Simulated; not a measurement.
# TiRe: a two-dimensional strain map

The task, for TiRe: strain the cell in the xy plane and along z independently.

Computed with an electronic-structure code (DFT PBEsol, scalar-relativistic, plane waves, PAW, unless a step's input says otherwise).

## (1) The system as given

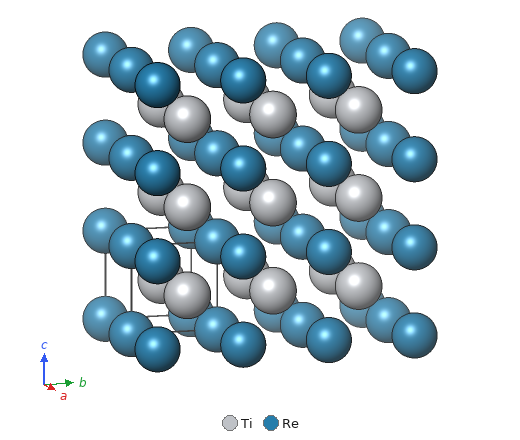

The starting structure, seen slightly off an axis (titanium light grey, rhenium blue). 2×3×3 cells are drawn. Atoms on the faces are drawn again on the opposite ones.

Structure file:

```cif
data_structure
_symmetry_space_group_name_H-M 'Pm-3m'
_symmetry_Int_Tables_number 221
_cell_length_a 3.1180
_cell_length_b 3.1180
_cell_length_c 3.1180
_cell_angle_alpha 90.000
_cell_angle_beta 90.000
_cell_angle_gamma 90.000
_cell_volume 30.31
loop_
_atom_site_label
_atom_site_type_symbol
_atom_site_symmetry_multiplicity
_atom_site_Wyckoff_symbol
_atom_site_fract_x
_atom_site_fract_y
_atom_site_fract_z
_atom_site_occupancy
Ti1 Ti 1 b 0.50000 0.50000 0.50000 1
Re1 Re 1 a 0.00000 0.00000 0.00000 1
```

No relaxation comes first: the listed cell is the starting point.

## (2) The reference cell

Reference values: F = -13211.9163 eV; pressure -7.62 GPa; largest force 0.000 eV/Å; gap on the mesh none (metal). It was computed beforehand with the settings of the runs below.

## (3) Setting up a two-dimensional strain map

The cell is strained by p along both x and y and by q along z, with fractional coordinates fixed.

## (4) At p = -0.080, q = -0.080

The input, input.yaml:

```yaml
crystal:
  lattice:
    - [2.86856, 0.0, 0.0]
    - [0.0, 2.86856, 0.0]
    - [0.0, 0.0, 2.86856]
  atoms:
    - { symbol: Ti, position: [0.5, 0.5, 0.5] }
    - { symbol: Re, position: [0.0, 0.0, 0.0] }
basis:
  ecutwfc: 420
kpoints:
  mp_grid: { grid: [16, 16, 16] }
hamiltonian:
  xc: pbesol
scf:
  occupations: { method: gaussian, width: 0.15 }
output:
  forces: true
  stress: true
  eigenvalues: true
```

Command:

```
$ dft run input.yaml --threads 1 --pin off --max-ram 2560MiB --backend cpu --events-out ev --progress --plain --runs-dir out
```

Output, cut to the lines that bear on the results:

```text
Warning: RAYON_NUM_THREADS=1 ignored (pool sized by the plan → 1); use --threads N
[...]
Pseudopotentials: kind: paw
Pseudopotential: Ti, paw, valence charge 12, recommended cutoff 420 eV (normal), Ti.paw
Pseudopotential: Re, paw, valence charge 15, recommended cutoff 420 eV (normal), Re.paw
Functional definition: PBEsol
[...]
Crystal: 2 atoms, lattice volume = 23.604 Å³
Basis set: ecut = 420 eV, 461 PW (Γ), exchange–correlation on 40×40×40 points (8 copies of the dense FFT grid, shifted against one another)
Bands: 18, of which v1, the nominal top of the filled ones, is band 14 counted from 1 (13 counted from 0)
Symmetry: 48 space group operations
Space group: Pm-3m (ITA 221), of the structure as read, at distance tolerance 2.9e-5 Å
[...]
SCF converged after 6 iterations
Free energy (F): -13210.716282 eV
[...]
E sigma→0 (E₀):  -13210.710458 eV
Entropy (-TS):   -0.011647 eV (-5.824 meV/atom)
Fermi energy:    25.060615 eV
[...]
--- Forces (eV/Å), atoms counted from 1 ---
  atom   1  Ti     0.00000000    -0.00000000    -0.00000000
  atom   2  Re    -0.00000000     0.00000000    -0.00000000
[...]
--- Stress (GPa, compression-positive) ---
       82.396670      -0.000000       0.000000
       -0.000000      82.396670       0.000000
        0.000000       0.000000      82.396670
  P = ⅓ Tr σ = 82.3967 GPa (823.967 kbar)
--- Band table (eV; the first three rows and the last of 165) ---
  k-point 0: bands = ["-54.0395", "-30.2910", "-15.9461", "-15.9461", "-15.9461", "-6.5055", "-6.5055", "-6.5055", "16.4844", "18.8632", "18.8632", "24.6788", "24.6788", "24.6788", "28.5341", "28.5341", "31.3628", "31.3628"]
[...]
```

Wall time 4.7 s (1 thread of Arm Neoverse V1, shared host); peak memory 0.35 GiB.

## (5) At p = -0.080, q = 0.000

input.yaml, as its differences from that of step 4:

```diff
@@ -4,3 +4,3 @@
     - [0.0, 2.86856, 0.0]
-    - [0.0, 0.0, 2.86856]
+    - [0.0, 0.0, 3.118]
   atoms:
```

Command:

```
$ dft run input.yaml --threads 1 --pin off --max-ram 2560MiB --backend cpu --events-out ev --progress --plain --runs-dir out
```

Output, cut to the lines that bear on the results:

```text
[...]
SCF converged after 6 iterations
Free energy (F): -13211.395728 eV
[...]
E sigma→0 (E₀):  -13211.388695 eV
Entropy (-TS):   -0.014065 eV (-7.033 meV/atom)
Fermi energy:    22.813843 eV
[...]
--- Forces (eV/Å), atoms counted from 1 ---
  atom   1  Ti     0.00000000     0.00000000     0.00000000
  atom   2  Re    -0.00000000    -0.00000000     0.00000000
[...]
--- Stress (GPa, compression-positive) ---
       51.987554       0.000000       0.000000
        0.000000      51.987554       0.000000
        0.000000       0.000000      28.663832
  P = ⅓ Tr σ = 44.2130 GPa (442.130 kbar)
--- Band table (eV; the first three rows and the last of 405) ---
  k-point 0: bands = ["-56.2826", "-32.6981", "-18.2550", "-18.0956", "-18.0956", "-9.0226", "-8.8954", "-8.8954", "14.4729", "17.2501", "17.4606", "22.2907", "22.2907", "23.3034", "25.3937", "26.6093", "28.3583", "28.6652"]
[...]
```

Wall time 9.4 s (1 thread of Arm Neoverse V1, shared host); peak memory 0.43 GiB.

## (6) p = -0.080, q = 0.080

input.yaml, as its differences from that of step 5:

```diff
@@ -4,3 +4,3 @@
     - [0.0, 2.86856, 0.0]
-    - [0.0, 0.0, 3.118]
+    - [0.0, 0.0, 3.36744]
   atoms:
```

Command:

```
$ dft run input.yaml --threads 1 --pin off --max-ram 2560MiB --backend cpu --events-out ev --progress --plain --runs-dir out
```

Output, cut to the lines that bear on the results:

```text
[...]
SCF converged after 6 iterations
Free energy (F): -13211.541981 eV
[...]
E sigma→0 (E₀):  -13211.533810 eV
Entropy (-TS):   -0.016342 eV (-8.171 meV/atom)
Fermi energy:    20.959803 eV
[...]
--- Forces (eV/Å), atoms counted from 1 ---
  atom   1  Ti     0.00000000    -0.00000000     0.00000000
  atom   2  Re    -0.00000000    -0.00000000     0.00000000
[...]
--- Stress (GPa, compression-positive) ---
       29.879541       0.000000       0.000000
        0.000000      29.879541       0.000000
        0.000000       0.000000      -2.920611
  P = ⅓ Tr σ = 18.9462 GPa (189.462 kbar)
--- Band table (eV; the first three rows and the last of 405) ---
  k-point 0: bands = ["-58.2155", "-34.8022", "-20.1973", "-19.9571", "-19.9571", "-11.1589", "-10.9803", "-10.9803", "12.7968", "15.8667", "16.2320", "20.4169", "20.4169", "22.0610", "22.7472", "24.5973", "25.8447", "26.3250"]
[...]
```

Run time: 9.6 s. Hardware: 1 thread of Arm Neoverse V1, shared host; peak memory 0.44 GiB.

## (7) At p = 0.000, q = -0.080

input.yaml, as its differences from that of step 6:

```diff
@@ -2,5 +2,5 @@
   lattice:
-    - [2.86856, 0.0, 0.0]
-    - [0.0, 2.86856, 0.0]
-    - [0.0, 0.0, 3.36744]
+    - [3.118, 0.0, 0.0]
+    - [0.0, 3.118, 0.0]
+    - [0.0, 0.0, 2.86856]
   atoms:
```

Command:

```
$ dft run input.yaml --threads 1 --pin off --max-ram 2560MiB --backend cpu --events-out ev --progress --plain --runs-dir out
```

Output, cut to the lines that bear on the results:

```text
[...]
SCF converged after 6 iterations
Free energy (F): -13211.783329 eV
[...]
E sigma→0 (E₀):  -13211.775638 eV
Entropy (-TS):   -0.015382 eV (-7.691 meV/atom)
Fermi energy:    20.734466 eV
[...]
--- Forces (eV/Å), atoms counted from 1 ---
  atom   1  Ti     0.00000000    -0.00000000     0.00000000
  atom   2  Re    -0.00000000     0.00000000     0.00000000
[...]
--- Stress (GPa, compression-positive) ---
        8.121585       0.000000       0.000000
        0.000000       8.121585       0.000000
        0.000000       0.000000      28.739456
  P = ⅓ Tr σ = 14.9942 GPa (149.942 kbar)
--- Band table (eV; the first three rows and the last of 405) ---
  k-point 0: bands = ["-58.4249", "-34.9612", "-20.3121", "-20.3121", "-20.1601", "-11.2637", "-11.2637", "-11.1350", "12.6836", "15.8169", "15.9971", "19.9354", "20.9684", "20.9684", "23.1081", "24.3129", "25.8545", "25.8545"]
[...]
```

It took 10 s on 1 thread of Arm Neoverse V1, shared host; peak memory 0.45 GiB.

## (8) Point p = 0.000, q = 0.080

input.yaml, as its differences from that of step 7:

```diff
@@ -4,3 +4,3 @@
     - [0.0, 3.118, 0.0]
-    - [0.0, 0.0, 2.86856]
+    - [0.0, 0.0, 3.36744]
   atoms:
```

Command:

```
$ dft run input.yaml --threads 1 --pin off --max-ram 2560MiB --backend cpu --events-out ev --progress --plain --runs-dir out
```

Output, cut to the lines that bear on the results:

```text
Warning: RAYON_NUM_THREADS=1 ignored (pool sized by the plan → 1); use --threads N
[...]
[... 4 set-up lines as earlier in the session ...]
[...]
Crystal: 2 atoms, lattice volume = 32.738 Å³
[...]
  atom   2  Re    -0.00000000     0.00000000     0.00000000
[...]
--- Stress (GPa, compression-positive) ---
      -17.407843      -0.000000       0.000000
       -0.000000     -17.407843      -0.000000
        0.000000      -0.000000     -27.970702
  P = ⅓ Tr σ = -20.9288 GPa (-209.288 kbar)
--- Band table (eV; the first three rows and the last of 405) ---
  k-point 0: bands = ["-62.1170", "-38.9413", "-23.9553", "-23.8915", "-23.8915", "-15.2517", "-15.1943", "-15.1943", "9.7364", "13.3035", "13.4484", "16.9152", "16.9152", "17.5912", "19.3274", "20.0980", "21.2863", "21.4874"]
[...]
```

Wall time 12 s (1 thread of Arm Neoverse V1, shared host); peak memory 0.47 GiB.

## (9) At p = 0.080, q = -0.080

input.yaml, as its differences from that of step 8:

```diff
@@ -2,5 +2,5 @@
   lattice:
-    - [3.118, 0.0, 0.0]
-    - [0.0, 3.118, 0.0]
-    - [0.0, 0.0, 3.36744]
+    - [3.36744, 0.0, 0.0]
+    - [0.0, 3.36744, 0.0]
+    - [0.0, 0.0, 2.86856]
   atoms:
@@ -20 +20,5 @@
   eigenvalues: true
+  write_density: true
+  write_potential: true
+  elf: true
+  volumetric_format: npy
```

Command:

```
$ dft run input.yaml --threads 1 --pin off --max-ram 2560MiB --backend cpu --events-out ev --progress --plain --runs-dir out
```

Output, cut to the lines that bear on the results:

```text
[...]
SCF converged after 6 iterations
Free energy (F): -13211.461957 eV
[...]
E sigma→0 (E₀):  -13211.451843 eV
Entropy (-TS):   -0.020228 eV (-10.114 meV/atom)
Fermi energy:    17.422975 eV
[...]
--- Forces (eV/Å), atoms counted from 1 ---
  atom   1  Ti     0.00000000    -0.00000000     0.00000000
  atom   2  Re    -0.00000000     0.00000000     0.00000000
[...]
--- Stress (GPa, compression-positive) ---
      -25.135276       0.000000       0.000000
        0.000000     -25.135276       0.000000
        0.000000       0.000000      -2.030269
  P = ⅓ Tr σ = -17.4336 GPa (-174.336 kbar)
--- Band table (eV; the first three rows and the last of 405) ---
  k-point 0: bands = ["-62.0037", "-38.8251", "-23.8512", "-23.8512", "-23.6350", "-15.1350", "-15.1350", "-14.9583", "9.8359", "13.3409", "13.5362", "16.2704", "17.9736", "17.9736", "18.7638", "20.6119", "21.4872", "21.4872"]
[...]
```

Run time: 15 s. Hardware: 1 thread of Arm Neoverse V1, shared host; peak memory 0.46 GiB.

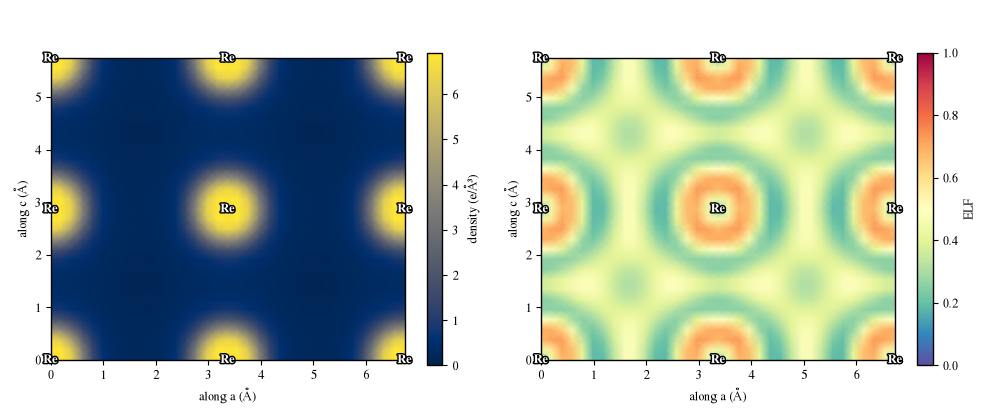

Density (left) and ELF (right) in a lattice plane of the grid's cell (edges 3.37 and 2.87 Å, at 0.000 of the third edge), which holds Re. Only atoms in the plane are labelled. Both are smooth fields of the valence electrons: close to the nuclei they are not physical.

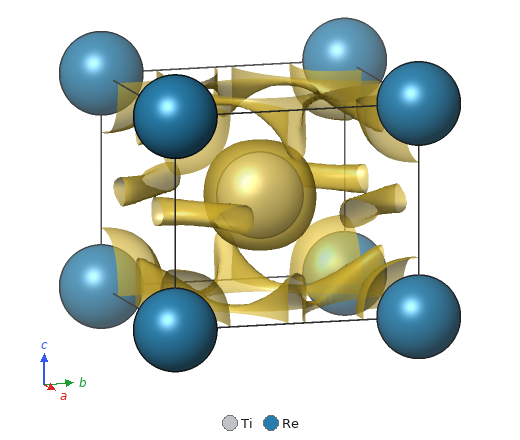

Surface of ELF = 0.46, drawn in one cell.

Maxima of ELF outside the ion cores: 0.52 between the atoms, 1.7 Å from Re.

## (10) p = 0.080, q = 0.000

input.yaml, as its differences from that of step 9:

```diff
@@ -4,3 +4,3 @@
     - [0.0, 3.36744, 0.0]
-    - [0.0, 0.0, 2.86856]
+    - [0.0, 0.0, 3.118]
   atoms:
@@ -20,5 +20 @@
   eigenvalues: true
-  write_density: true
-  write_potential: true
-  elf: true
-  volumetric_format: npy
```

Command:

```
$ dft run input.yaml --threads 1 --pin off --max-ram 2560MiB --backend cpu --events-out ev --progress --plain --runs-dir out
```

Output, cut to the lines that bear on the results:

```text
[...]
SCF converged after 6 iterations
Free energy (F): -13211.207673 eV
[...]
E sigma→0 (E₀):  -13211.196232 eV
Entropy (-TS):   -0.022882 eV (-11.441 meV/atom)
Fermi energy:    15.591528 eV
[...]
--- Forces (eV/Å), atoms counted from 1 ---
  atom   1  Ti     0.00000000     0.00000000     0.00000000
  atom   2  Re    -0.00000000     0.00000000     0.00000000
[...]
--- Stress (GPa, compression-positive) ---
      -33.265726       0.000000       0.000000
        0.000000     -33.265726       0.000000
        0.000000       0.000000     -24.867233
  P = ⅓ Tr σ = -30.4662 GPa (-304.662 kbar)
--- Band table (eV; the first three rows and the last of 405) ---
  k-point 0: bands = ["-63.7430", "-40.6942", "-25.5407", "-25.5407", "-25.4799", "-16.9819", "-16.9819", "-16.9251", "8.5201", "12.2011", "12.3006", "15.1604", "15.8473", "15.8473", "17.5818", "18.3492", "19.4064", "19.4064"]
[...]
```

Run time: 12 s. Hardware: 1 thread of Arm Neoverse V1, shared host; peak memory 0.48 GiB.

## (11) p = 0.080, q = 0.080

input.yaml, as its differences from that of step 10:

```diff
@@ -4,3 +4,3 @@
     - [0.0, 3.36744, 0.0]
-    - [0.0, 0.0, 3.118]
+    - [0.0, 0.0, 3.36744]
   atoms:
@@ -20 +20,5 @@
   eigenvalues: true
+  write_density: true
+  write_potential: true
+  elf: true
+  volumetric_format: npy
```

Command:

```
$ dft run input.yaml --threads 1 --pin off --max-ram 2560MiB --backend cpu --events-out ev --progress --plain --runs-dir out
```

Output, cut to the lines that bear on the results:

```text
[...]
SCF converged after 6 iterations
Free energy (F): -13210.646852 eV
[...]
E sigma→0 (E₀):  -13210.633636 eV
Entropy (-TS):   -0.026431 eV (-13.215 meV/atom)
Fermi energy:    14.104926 eV
[...]
--- Forces (eV/Å), atoms counted from 1 ---
  atom   1  Ti     0.00000000    -0.00000000     0.00000000
  atom   2  Re    -0.00000000     0.00000000     0.00000000
[...]
--- Stress (GPa, compression-positive) ---
      -37.099676       0.000000       0.000000
        0.000000     -37.099676       0.000000
        0.000000       0.000000     -37.099676
  P = ⅓ Tr σ = -37.0997 GPa (-370.997 kbar)
--- Band table (eV; the first three rows and the last of 165) ---
  k-point 0: bands = ["-65.2217", "-42.3222", "-26.9913", "-26.9913", "-26.9913", "-18.5907", "-18.5907", "-18.5907", "7.4179", "11.2075", "11.2075", "14.1740", "14.1740", "14.1740", "16.3835", "16.3835", "17.6543", "17.6543"]
[...]
```

Wall time 7.1 s (1 thread of Arm Neoverse V1, shared host); peak memory 0.38 GiB.

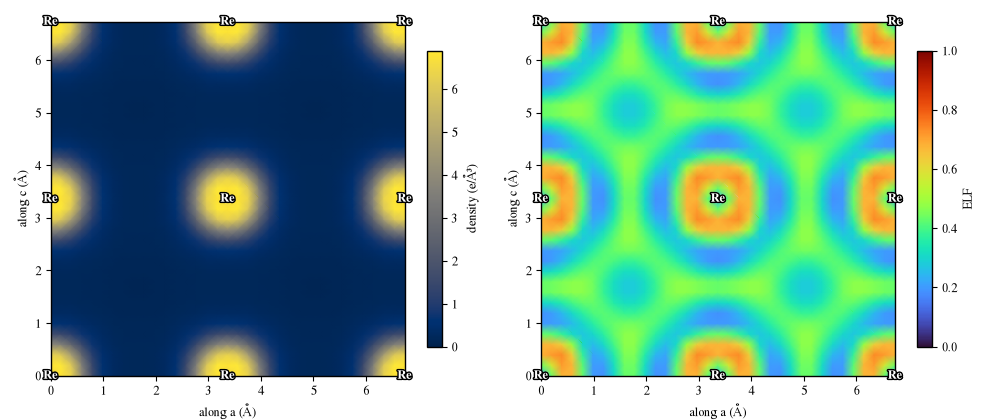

Density (left) and ELF (right) in a lattice plane of the grid's cell (edges 3.37 and 3.37 Å, at 0.000 of the third edge), which holds Re. Only atoms in the plane are labelled. Both are smooth fields of the valence electrons: close to the nuclei they are not physical.

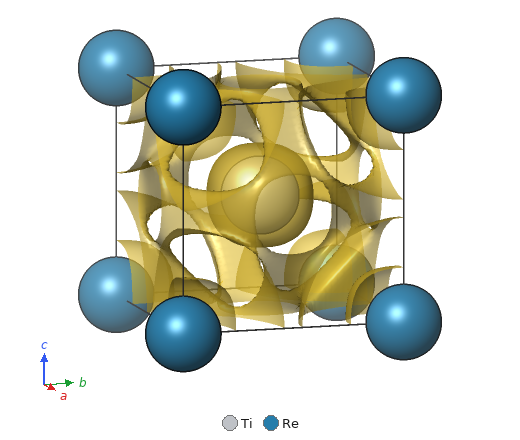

Surface of ELF = 0.41, drawn in one cell.

Maxima of ELF outside the ion cores: 0.47 between the atoms, 1.7 Å from Re.

[end of part 1 of 3]
